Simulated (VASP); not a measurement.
# Re₂C: density of states

Re₂C (space group P6₃/mmc, No. 194), a = 2.850 Å and c = 9.859 Å. Computed with r²SCAN in VASP (13 × 13 × 4 k-points). The cell was relaxed with r²SCAN. Zero is the Fermi level.

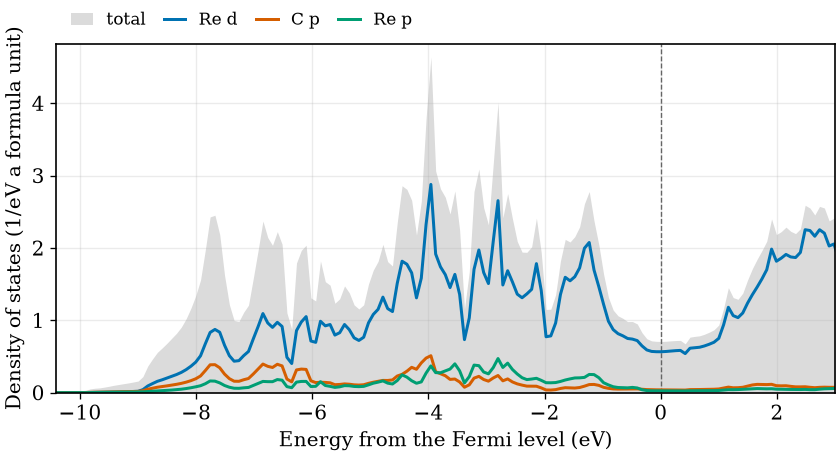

At the Fermi level there are 0.71 states per eV and formula unit; within 0.3 eV of it the states are mostly Re d (about 80 %). By $\gamma = \pi^2 k_B^2 N(E_F)/3$ this means an electronic heat capacity of 1.7 mJ/(mol K²) times the temperature, before electron–phonon coupling raises it. The filled states reach without a break from zero down to about −9.9 eV and hold 16 electrons a formula unit; taken together they are mostly Re d (about 60 %). The run's other 2 electrons a formula unit lie deeper. The curves by orbital and the shares of the total count only what lies inside spheres round the atoms; the rest lies between them. The run leaves out spin–orbit coupling, which for Re splits and shifts bands noticeably.

Run time: 84 s on 4 MPI ranks of Intel Xeon 6975P-C (Granite Rapids), shared host (VASP, SCF and DOS, r2SCAN, Re2C, 6 atoms, k-mesh 13×13×4, cutoff 520 eV).
